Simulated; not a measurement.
# CH₄ (singlet): correlated methods under varied settings at scale of all distances = 1.311

Aim: run CH₄ (singlet) at one geometry under a spread of methods and options, and see what each costs and gives.

Program: an electronic-structure code, Gaussian basis. Level of theory: the settings change from run to run. These are calculated values, not measurements.

16 further runs of the same task are left out: 2 for a known fault of the program, 12 that didn't finish, 2 set aside as unsound or not needed. Runs told in other sessions of the task aren't counted.

## (1) The system

The geometry derives from a PBE0/def2-TZVP stationary point (not a proven minimum). All distances are scaled together.

5 atoms, charge 0, spin multiplicity 1.

Atoms are counted from 1 here; the program's logs count them from 0.

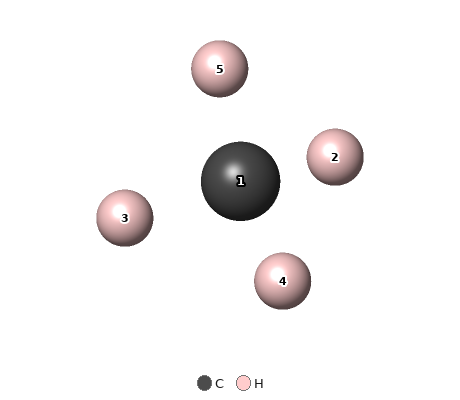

The structure; carbon dark grey, hydrogen pink; atoms are numbered from 1 in the order of the file.

Geometry (Å):

| atom | x (Å) | y (Å) | z (Å) |
| --- | --- | --- | --- |
| C1 | 0.00000 | 0.00000 | 0.00000 |
| H2 | 0.82336 | 0.82594 | 0.82491 |
| H3 | -0.82800 | -0.82164 | 0.82455 |
| H4 | -0.82147 | 0.82352 | -0.82920 |
| H5 | 0.82611 | -0.82782 | -0.82026 |

## (2) NEVPT4(SD)(10,6)/6-31G

File in.yaml:

```yaml
crystal:
  periodic: [false, false, false]
  atoms:
    - {symbol: C, position_ang: [0.000000, 0.000000, 0.000000]}
    - {symbol: H, position_ang: [0.823356, 0.825944, 0.824910]}
    - {symbol: H, position_ang: [-0.828003, -0.821645, 0.824553]}
    - {symbol: H, position_ang: [-0.821465, 0.823525, -0.829204]}
    - {symbol: H, position_ang: [0.826111, -0.827823, -0.820259]}
basis:
  gaussian: {orbitals: 6-31G, fitting: {mean_field: def2-universal-jkfit}}
correlation: {method: fic_nevpt4_sd, electrons: all, active_space: {window: {electrons: 10, orbitals: 6}}}
scf: {lower_state_search: light}
```

On the command line:

```sh
$ dft run in.yaml --threads 1 --pin off --events-out ev --progress --plain --max-ram 2393MiB
```

Output:

```text
Functional definition: HF
  name "HF"
  cite "Fock, Z. Phys. 61, 126 (1930) doi:10.1007/BF01340294"
  parent pbe
  exchange = exact_x
  correlation = 0
147 factors; integrals over basis functions are off by at most 1.1e-1 eV
mean field evaluation 1: about -1088.0270 eV, gradient 7.7e0 eV
mean field evaluation 2: about -1088.2485 eV, gradient 2.3e0 eV
mean field evaluation 4: about -1088.2725 eV, gradient 1.2e-1 eV
mean field -1088.27262754 eV, -39.9932814046 hartree, gradient 3.4e-7 eV, S^2 0.000000; 0 other end points of the search recorded, 0 dependent functions left out
reference -1088.27262754 eV, -39.9932814046 hartree; 5, 5 occupied and 12, 12 virtual orbitals, 147 factors
state -1089.01792517 eV, -40.0206705870 hartree
state -1089.01792517 eV, -40.0206705870 hartree; corrected -1092.30498213 eV, -40.1414677025 hartree
Total energy: -1092.30498213 eV, -40.1414677025 hartree
```

Run time: 0.33 s. Hardware: 1 thread of Arm Neoverse V2, shared host.

From the report: 26 determinants; active occupations 2.00, 2.00, 2.00, 2.00, 1.95, 0.05.

## (3) MRCISD+Q(relaxed)(2,2)/6-31G

in.yaml: that of step 2 with these lines changed.

```diff
@@ -9,4 +9,4 @@
 basis:
-  gaussian: {orbitals: 6-31G, fitting: {mean_field: def2-universal-jkfit}}
-correlation: {method: fic_nevpt4_sd, electrons: all, active_space: {window: {electrons: 10, orbitals: 6}}}
-scf: {lower_state_search: light}
+  gaussian: {orbitals: 6-31G}
+correlation: {method: fic_mrcisd_q_relaxed, electrons: outside_noble_gas, active_space: {window: {electrons: 2, orbitals: 2}}}
+accuracy: high
```

Launched as before.

Output (excerpt; [...] marks lines left out):

```text
Functional definition: HF
  name "HF"
  cite "Fock, Z. Phys. 61, 126 (1930) doi:10.1007/BF01340294"
  parent pbe
[...]
419 factors; integrals over basis functions are off by at most 2.8e-9 eV
[...]
mean field -1088.27122739 eV, -39.9932299500 hartree, gradient 1.3e-8 eV, S^2 0.000000; 0 other end points of the search recorded, 0 dependent functions left out
reference -1088.27122739 eV, -39.9932299500 hartree; 5, 5 occupied and 12, 12 virtual orbitals, 419 factors
state -1089.00426636 eV, -40.0201686352 hartree
contracted CI cycle   1: correlation 0.00000000 eV, 0.0000000000 hartree, residual 1.29e1 eV
contracted CI cycle   2: correlation -3.04824022 eV, -0.1120207620 hartree, residual 3.33e0 eV
contracted CI cycle   3: correlation -3.29393003 eV, -0.1210496958 hartree, residual 1.32e0 eV
contracted CI cycle   4: correlation -3.33126265 eV, -0.1224216442 hartree, residual 4.38e-1 eV
[...]
contracted CI cycle   8: correlation -3.33589712 eV, -0.1225919579 hartree, residual 6.34e-3 eV
contracted CI cycle   9: correlation -3.33589805 eV, -0.1225919920 hartree, residual 1.91e-3 eV
contracted CI cycle  10: correlation -3.33589814 eV, -0.1225919953 hartree, residual 5.94e-4 eV
contracted CI cycle  11: correlation -3.33589814 eV, -0.1225919956 hartree, residual 2.02e-4 eV
contracted CI cycle  12: correlation -3.33589814 eV, -0.1225919956 hartree, residual 6.83e-5 eV
contracted CI cycle  13: correlation -3.33589814 eV, -0.1225919956 hartree, residual 2.37e-5 eV
contracted CI cycle  14: correlation -3.33589814 eV, -0.1225919956 hartree, residual 8.66e-6 eV
contracted CI cycle  15: correlation -3.33589814 eV, -0.1225919956 hartree, residual 2.52e-6 eV
contracted CI cycle  16: correlation -3.33589814 eV, -0.1225919956 hartree, residual 6.60e-7 eV
state -1089.00426636 eV, -40.0201686352 hartree; corrected -1092.62538125 eV, -40.1532421527 hartree
Total energy: -1092.62538125 eV, -40.1532421527 hartree
```

Run time: 0.3 s. Hardware: 1 thread of Arm Neoverse V2, shared host.

From the report: 4 determinants; active occupations 1.95, 0.05.

## (4) CCSD/def2-TZVP

in.yaml: that of step 3 with these lines changed.

```diff
@@ -9,4 +9,5 @@
 basis:
-  gaussian: {orbitals: 6-31G}
-correlation: {method: fic_mrcisd_q_relaxed, electrons: outside_noble_gas, active_space: {window: {electrons: 2, orbitals: 2}}}
-accuracy: high
+  gaussian: {orbitals: def2-TZVP}
+magnetization: {spin_polarized: true, initial_magnetization: 0}
+hamiltonian: {xc: {name: B3LYP}}
+correlation: {method: ccsd, electrons: valence}
```

The command is unchanged.

Output (excerpt; [...] marks lines left out):

```text
Functional definition: B3LYP
  name "B3LYP"
  cite "Stephens, Devlin, Chabalowski & Frisch, J. Phys. Chem. 98, 11623 (1994) doi:10.1021/j100096a001"
  cite "Becke, Phys. Rev. A 38, 3098 (1988) doi:10.1103/PhysRevA.38.3098"
  cite "Lee, Yang & Parr, Phys. Rev. B 37, 785 (1988) doi:10.1103/PhysRevB.37.785"
  cite "Vosko, Wilk & Nusair, Can. J. Phys. 58, 1200 (1980) doi:10.1139/p80-159"
[...]
410 factors; integrals over basis functions are off by at most 4.9e-4 eV
[...]
mean field -1098.64941764 eV, -40.3746214071 hartree, gradient 1.1e-6 eV, S^2 0.000000; 0 other end points of the search recorded, 0 dependent functions left out
1 core orbitals not correlated: weight in the atoms' cores, before any rotation towards them, 1.000 or more for the frozen orbitals, at most 0.000 for the correlated occupied ones
reference -1088.91232929 eV, -40.0167900100 hartree; 4, 4 occupied and 50, 50 virtual orbitals, 410 factors
second order -5.78345874 eV of doubles, -0.25984237 eV of singles
cycle   1  -6.17262115 eV  change   -1.5e-1 eV  update   8.6e-2
[...]
cycle   9  -6.52807637 eV  change    5.1e-6 eV  update   3.3e-6
Total energy: -1095.44040566 eV, -40.2566923917 hartree
```

It took 1.3 s on 1 thread of Arm Neoverse V2, shared host.

From the report: ⟨S²⟩ of the determinant 0.000 (pure singlet: 0.00); correlation -6.5281 eV; T1 0.012; largest double amplitude 0.05. The orbitals are Kohn-Sham ones, so correlation energy and T1 don't compare with those on Hartree-Fock orbitals.

## (5) CCSD(T) on RHF/6-31G*

in.yaml: that of step 4 with these lines changed.

```diff
@@ -9,5 +9,5 @@
 basis:
-  gaussian: {orbitals: def2-TZVP}
-magnetization: {spin_polarized: true, initial_magnetization: 0}
-hamiltonian: {xc: {name: B3LYP}}
-correlation: {method: ccsd, electrons: valence}
+  gaussian: {orbitals: "6-31G*"}
+magnetization: {spin_polarized: false}
+correlation: {method: ccsd_t, electrons: outside_noble_gas}
+scf: {omitted_lower_state_checks: [cluster_reference]}
```

The command is unchanged.

Output (excerpt; [...] marks lines left out):

```text
Functional definition: HF
  name "HF"
  cite "Fock, Z. Phys. 61, 126 (1930) doi:10.1007/BF01340294"
  parent pbe
[...]
270 factors; integrals over basis functions are off by at most 9.4e-4 eV
[...]
mean field -1088.60230396 eV, -40.0053967893 hartree, gradient 5.9e-7 eV, S^2 0.000000; 0 other end points of the search recorded, 0 dependent functions left out
1 core orbitals not correlated: weight in the atoms' cores, before any rotation towards them, 1.000 or more for the frozen orbitals, at most 0.000 for the correlated occupied ones
reference -1088.60230396 eV, -40.0053967893 hartree; 4, 4 occupied and 18, 18 virtual orbitals, 270 factors
second order -4.23862451 eV of doubles, -0.00000000 eV of singles
cycle   1  -4.65800378 eV  change   -4.2e-1 eV  update   8.0e-2
[...]
cycle   8  -5.05349337 eV  change    9.7e-6 eV  update   8.8e-6
perturbative correction -0.16676577 eV, -0.0061285291 hartree
Total energy: -1093.82256310 eV, -40.1972377742 hartree
Checks for a lower state left out: cluster_reference
```

It took 0.15 s on 1 thread of Arm Neoverse V2, shared host.

From the report: correlation -5.2203 eV; T1 0.014; largest double amplitude 0.08.

## (6) CASCI(4,2)/6-31G

in.yaml: that of step 5 with these lines changed.

```diff
@@ -9,5 +9,3 @@
 basis:
-  gaussian: {orbitals: "6-31G*"}
-magnetization: {spin_polarized: false}
-correlation: {method: ccsd_t, electrons: outside_noble_gas}
-scf: {omitted_lower_state_checks: [cluster_reference]}
+  gaussian: {orbitals: 6-31G}
+correlation: {active_space: {window: {electrons: 4, orbitals: 2}, fixed_orbitals: true}}
```

The command is unchanged.

Output:

```text
Functional definition: HF
  name "HF"
  cite "Fock, Z. Phys. 61, 126 (1930) doi:10.1007/BF01340294"
  parent pbe
  exchange = exact_x
  correlation = 0
255 factors; integrals over basis functions are off by at most 2.8e-4 eV
mean field evaluation 1: about -1088.0280 eV, gradient 7.7e0 eV
mean field evaluation 2: about -1088.0257 eV, gradient 7.7e0 eV
mean field evaluation 4: about -1088.2665 eV, gradient 1.2e0 eV
mean field evaluation 8: about -1088.2711 eV, gradient 9.2e-7 eV
mean field -1088.27111039 eV, -39.9932256502 hartree, gradient 3.2e-6 eV, S^2 0.000000; 0 other end points of the search recorded, 0 dependent functions left out
reference -1088.27111039 eV, -39.9932256502 hartree; 5, 5 occupied and 12, 12 virtual orbitals, 255 factors
state -1088.27111039 eV, -39.9932256502 hartree
WARN: the results are in doubt because the space or a class takes a part of the degenerate orbitals at -12.7064 eV
Total energy: -1088.27111039 eV, -39.9932256502 hartree
In doubt: the space or a class takes a part of the degenerate orbitals at -12.7064 eV
```

It took 0.06 s on 1 thread of Arm Neoverse V2, shared host.

From the report: 1 determinant; active occupations 2.00, 2.00. With so small a space the active step adds no correlation: the energy is the mean field's. Mind the lines of doubt at the end of the log.

## (7) BCCD(T) on UHF/def2-SVPD

in.yaml: that of step 6 with these lines changed.

```diff
@@ -9,3 +9,5 @@
 basis:
-  gaussian: {orbitals: 6-31G}
-correlation: {active_space: {window: {electrons: 4, orbitals: 2}, fixed_orbitals: true}}
+  gaussian: {orbitals: def2-SVPD}
+magnetization: {spin_polarized: true, initial_magnetization: 0}
+correlation: {method: bccd_t, electrons: valence}
+scf: {lower_state_search: light}
```

Same command.

Output (excerpt; [...] marks lines left out):

```text
Functional definition: HF
  name "HF"
  cite "Fock, Z. Phys. 61, 126 (1930) doi:10.1007/BF01340294"
  parent pbe
[...]
526 factors; integrals over basis functions are off by at most 9.0e-4 eV
[...]
mean field -1088.15508249 eV, -39.9889617035 hartree, gradient 6.3e-7 eV, S^2 0.000000; 0 other end points of the search recorded, 0 dependent functions left out
1 core orbitals not correlated: weight in the atoms' cores, before any rotation towards them, 1.000 or more for the frozen orbitals, at most 0.000 for the correlated occupied ones
reference -1088.15508249 eV, -39.9889617035 hartree; 4, 4 occupied and 47, 47 virtual orbitals, 526 factors
second order -5.08284861 eV of doubles, -0.00000000 eV of singles
cycle   1  -5.53107260 eV  change   -4.5e-1 eV  update   7.0e-2
[...]
cycle   9  -5.85411388 eV  change    9.8e-6 eV  update   5.9e-6
perturbative correction -0.23324714 eV, -0.0085716742 hartree
Total energy: -1094.24244351 eV, -40.2126680948 hartree
```

It took 1.3 s on 1 thread of Arm Neoverse V2, shared host.

From the report: ⟨S²⟩ of the determinant 0.000 (pure singlet: 0.00); correlation -6.0874 eV; largest double amplitude 0.05.

## (8) FCI/STO-3G

in.yaml: that of step 7 with these lines changed.

```diff
@@ -9,5 +9,5 @@
 basis:
-  gaussian: {orbitals: def2-SVPD}
-magnetization: {spin_polarized: true, initial_magnetization: 0}
-correlation: {method: bccd_t, electrons: valence}
-scf: {lower_state_search: light}
+  gaussian: {orbitals: STO-3G}
+correlation: {method: fci, electrons: outside_noble_gas}
+scf: {lower_state_search: full}
+output: {forces: true}
```

Same command.

Output (excerpt; [...] marks lines left out):

```text
Functional definition: HF
  name "HF"
  cite "Fock, Z. Phys. 61, 126 (1930) doi:10.1007/BF01340294"
  parent pbe
[...]
125 factors; integrals over basis functions are off by at most 1.9e-8 eV
[...]
mean field -1074.29806704 eV, -39.4797257783 hartree, gradient 1.5e-7 eV, S^2 0.000000; 0 other end points of the search recorded, 0 dependent functions left out
1 core orbitals not correlated: weight in the atoms' cores, before any rotation towards them, 1.000 or more for the frozen orbitals, at most 0.000 for the correlated occupied ones
reference -1074.29806704 eV, -39.4797257783 hartree; 4, 4 occupied and 4, 4 virtual orbitals, 125 factors
state -1078.37091484 eV, -39.6294001742 hartree
[...]
Total energy: -1078.37091484 eV, -39.6294001742 hartree
Atom 0 at     0.000000     0.000000     0.000000 Å, force    -0.000000     0.000000     0.000000 eV/Å
Atom 1 at     0.823356     0.825944     0.824910 Å, force    -3.293773    -3.304125    -3.299990 eV/Å
Atom 2 at    -0.828003    -0.821645     0.824553 Å, force     3.312360     3.286927    -3.298559 eV/Å
Atom 3 at    -0.821465     0.823525    -0.829204 Å, force     3.286207    -3.294446     3.317166 eV/Å
Atom 4 at     0.826111    -0.827823    -0.820259 Å, force    -3.304794     3.311644     3.281383 eV/Å
Dipole moment:    -0.000000     0.000000     0.000000 e Å
```

It took 0.3 s on 1 thread of Arm Neoverse V2, shared host.

From the report: 1,284 determinants, symmetry A1.

## (9) MRCISD+Q(relaxed)(4,3)/6-31G

in.yaml: that of step 8 with these lines changed.

```diff
@@ -9,5 +9,5 @@
 basis:
-  gaussian: {orbitals: STO-3G}
-correlation: {method: fci, electrons: outside_noble_gas}
-scf: {lower_state_search: full}
-output: {forces: true}
+  gaussian: {orbitals: 6-31G}
+hamiltonian: {pseudopotentials: {relativity: scalar}}
+correlation: {method: fic_mrcisd_q_relaxed, electrons: valence, active_space: {window: {electrons: 4, orbitals: 3}}}
+scf: {lower_state_search: off}
```

The command is unchanged.

Output (excerpt; [...] marks lines left out):

```text
Functional definition: HF
  name "HF"
  cite "Fock, Z. Phys. 61, 126 (1930) doi:10.1007/BF01340294"
  parent pbe
[...]
255 factors; integrals over basis functions are off by at most 2.8e-4 eV
[...]
mean field -1088.65283900 eV, -40.0072539179 hartree, gradient 3.2e-6 eV, S^2 0.000000; 0 other end points of the search recorded, 0 dependent functions left out
reference -1088.65283900 eV, -40.0072539179 hartree; 5, 5 occupied and 12, 12 virtual orbitals, 255 factors
state -1089.39475391 eV, -40.0345187879 hartree
contracted CI cycle   1: correlation 0.00000000 eV, 0.0000000000 hartree, residual 1.29e1 eV
contracted CI cycle   2: correlation -3.03583590 eV, -0.1115649116 hartree, residual 3.42e0 eV
contracted CI cycle   3: correlation -3.28536468 eV, -0.1207349250 hartree, residual 1.36e0 eV
contracted CI cycle   4: correlation -3.32519767 eV, -0.1221987604 hartree, residual 4.44e-1 eV
contracted CI cycle   5: correlation -3.32933096 eV, -0.1223506562 hartree, residual 1.31e-1 eV
contracted CI cycle   6: correlation -3.32981901 eV, -0.1223685914 hartree, residual 4.97e-2 eV
contracted CI cycle   7: correlation -3.32987843 eV, -0.1223707754 hartree, residual 1.94e-2 eV
contracted CI cycle   8: correlation -3.32988645 eV, -0.1223710701 hartree, residual 6.19e-3 eV
contracted CI cycle   9: correlation -3.32988733 eV, -0.1223711024 hartree, residual 1.96e-3 eV
contracted CI cycle  10: correlation -3.32988743 eV, -0.1223711059 hartree, residual 6.25e-4 eV
state -1089.39475391 eV, -40.0345187879 hartree; corrected -1093.00914901 eV, -40.1673453577 hartree
Total energy: -1093.00914901 eV, -40.1673453577 hartree
Relativity: scalar
Checks for a lower state left out: stability, starts, cluster_reference, orbital_swaps, neighbouring_geometries, increment
```

Wall time 0.24 s (1 thread of Arm Neoverse V2, shared host).

From the report: 9 determinants; active occupations 2.00, 1.95, 0.05.

## (10) MRCISD+Q(relaxed)(4,4)/6-31G

in.yaml: that of step 9 with these lines changed.

```diff
@@ -9,5 +9,4 @@
 basis:
-  gaussian: {orbitals: 6-31G}
-hamiltonian: {pseudopotentials: {relativity: scalar}}
-correlation: {method: fic_mrcisd_q_relaxed, electrons: valence, active_space: {window: {electrons: 4, orbitals: 3}}}
+  gaussian: {orbitals: 6-31G, fitting: {mean_field: def2-universal-jkfit}}
+correlation: {method: fic_mrcisd_q_relaxed, electrons: all, active_space: {window: {electrons: 4, orbitals: 4}, states: [{multiplicity: 1, weights: [1, 0.5]}], root: 1}}
 scf: {lower_state_search: off}
```

Launched as before.

Output (excerpt; [...] marks lines left out):

```text
Functional definition: HF
  name "HF"
  cite "Fock, Z. Phys. 61, 126 (1930) doi:10.1007/BF01340294"
  parent pbe
[...]
147 factors; integrals over basis functions are off by at most 1.1e-1 eV
[...]
mean field -1088.27262756 eV, -39.9932814051 hartree, gradient 3.4e-7 eV, S^2 0.000000; 0 other end points of the search recorded, 0 dependent functions left out
reference -1088.27262756 eV, -39.9932814051 hartree; 5, 5 occupied and 12, 12 virtual orbitals, 147 factors
state -1089.02816350 eV, -40.0210468388 hartree
state -1079.56080363 eV, -39.6731277809 hartree
contracted CI cycle   1: correlation 0.00000000 eV, 0.0000000000 hartree, residual 1.34e1 eV
contracted CI cycle   2: correlation -3.01080804 eV, -0.1106451546 hartree, residual 3.71e0 eV
contracted CI cycle   3: correlation -3.29464983 eV, -0.1210761479 hartree, residual 1.56e0 eV
[...]
contracted CI cycle  11: correlation -3.39431065 eV, -0.1247386155 hartree, residual 1.44e-2 eV
contracted CI cycle  12: correlation -3.39431867 eV, -0.1247389103 hartree, residual 1.14e-2 eV
contracted CI cycle  13: correlation -3.39432144 eV, -0.1247390123 hartree, residual 7.40e-3 eV
contracted CI cycle  14: correlation -3.39434026 eV, -0.1247397039 hartree, residual 1.12e-1 eV
contracted CI cycle  15: correlation -3.39432260 eV, -0.1247390549 hartree, residual 1.96e-2 eV
contracted CI cycle  16: correlation -3.39432435 eV, -0.1247391190 hartree, residual 3.36e-3 eV
contracted CI cycle  17: correlation -3.39432465 eV, -0.1247391301 hartree, residual 1.75e-3 eV
contracted CI cycle  18: correlation -3.39432473 eV, -0.1247391332 hartree, residual 9.64e-4 eV
state -1079.56080363 eV, -39.6731277809 hartree; corrected -1083.35881536 eV, -39.8127021375 hartree
Total energy: -1083.35881536 eV, -39.8127021375 hartree
Checks for a lower state left out: stability, starts, cluster_reference, orbital_swaps, neighbouring_geometries, increment
```

It took 0.36 s on 1 thread of Arm Neoverse V2, shared host.

From the report: 36 determinants; active occupations (of the averaged states) 1.95, 1.66, 0.35, 0.04.

## (11) All runs side by side

Where basis and cores are those of an earlier FCI/6-31G run (-1092.6343 eV), and the records show the same count of frozen orbitals and kind of state, the miss against it is given; a blank cell means that this couldn't be shown. † marks a result that the program doubts.

| level | correlated | functions | energy (eV) | from FCI (meV) | time |
| --- | --- | --- | --- | --- | --- |
| NEVPT4(SD)(10,6)/6-31G | all | 17 | -1092.3050 |  | 0.33 s |
| MRCISD+Q(relaxed)(2,2)/6-31G | outside noble gas | 17 | -1092.6254 | 9.0 | 0.3 s |
| CCSD/def2-TZVP (on B3LYP orbitals) | valence | 55 | -1095.4404 |  | 1.3 s |
| CCSD(T) on RHF/6-31G* | outside noble gas | 23 | -1093.8226 |  | 0.15 s |
| CASCI(4,2)/6-31G † |  | 17 | -1088.2711 | 4363.2 | 0.06 s |
| BCCD(T) on UHF/def2-SVPD | valence | 52 | -1094.2424 |  | 1.3 s |
| FCI/STO-3G | outside noble gas | 9 | -1078.3709 |  | 0.3 s |
| MRCISD+Q(relaxed)(4,3)/6-31G (relativity set) | valence | 17 | -1093.0091 |  | 0.24 s |
| MRCISD+Q(relaxed)(4,4)/6-31G (excited root 1 of an average) | all | 17 | -1083.3588 |  | 0.36 s |

## (12) Results

| quantity | value |
| --- | --- |
| runs | 9 |
| quickest | CASCI(4,2)/6-31G †, 0.06 s |
| slowest | CCSD/def2-TZVP (on B3LYP orbitals), 1.3 s |

**Reading.** Total energies in different bases, with other cores or another treatment of relativity can't be set against each other. CCSD/def2-TZVP (on B3LYP orbitals) took 22 times as long as CASCI(4,2)/6-31G †; the jobs differ in more than the method. Hartree-Fock, CASSCF and CASCI lack dynamic correlation by design.
